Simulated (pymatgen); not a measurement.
# Which form of Li₂ZnCl₄?

Li₂ZnCl₄ is shown here in two structures: cubic Fd3̄m with a = 10.346 Å, and orthorhombic Pnma with a = 12.776 Å, b = 7.418 Å and c = 6.111 Å. Both are simulations from the crystal structure: Cu Kα₁ radiation (1.5406 Å), from 0° to 40°, kinematic theory, B factors of 1.0 to 1.7 Å². Lines under 1 % of the strongest are left out.

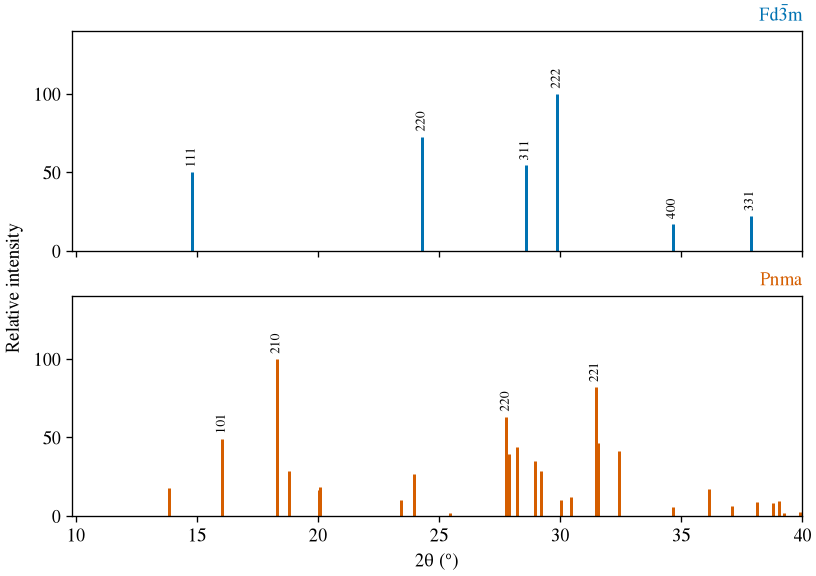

A line at 14.82° (50 %) points to Fd3̄m: Pnma has none within 0.6° of it. A line at 18.31° (100 %) points to Pnma: Fd3̄m has none within 0.6° of it. The Fd3̄m form takes 19.8 Å³ an atom, the Pnma form 20.7 Å³. The simulation doesn't tell which of the two is stable.

Measured cost of the runs behind these results (pymatgen, X-ray powder pattern, Li2ZnCl4): 2 runs, 5.1 to 6.5 s each, on 1 thread of AMD EPYC 7R43 (Zen 3), shared host.
